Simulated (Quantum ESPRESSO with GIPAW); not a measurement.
# YHO₂: ⁸⁹Y shift tensor and powder pattern

YHO₂, monoclinic, space group P2₁/m (No. 11). The magnetic shielding tensors come from a GIPAW calculation (PBEsol, Quantum ESPRESSO), after the atoms had been relaxed in the given cell. The plot shows what the Y site would give in a powder that doesn't spin, from the shielding tensor alone; couplings to other nuclei are left out, and 2.7 ppm of broadening is added. No reference line is used, so all values count from the isotropic shift.

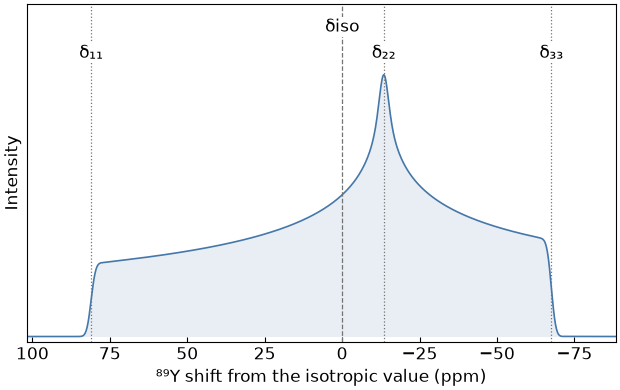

Each Y atom has seven O at 2.26 to 2.44 Å. The pattern begins at δ₁₁ = 81.0 ppm, peaks at δ₂₂ = −13.5 ppm and ends at δ₃₃ = −67.6 ppm: the shifts with the field along each of the tensor's own axes. The span is 148.6 ppm. Fast spinning at the magic angle would gather all this into one line at zero, the mean of the three. The structure is taken as given: this run doesn't tell whether it is the form that the compound takes at room conditions.

Measured cost of this study's runs, whether or not they are used above (PBEsol, YHO2, 8 atoms, k-mesh 5×5×3, cutoff 55 Ry), all on 4 MPI ranks of Arm Neoverse V2, shared host:

| program | run | wall time |
| --- | --- | --- |
| Quantum ESPRESSO | SCF | 57 s |
| Quantum ESPRESSO's gipaw.x | NMR shieldings | 5.8 min |

Each time is that of one step. Some steps read the files of earlier runs, which need not all be listed here.

[This study's Quantum ESPRESSO runs used a patched development version (8.0dev).]
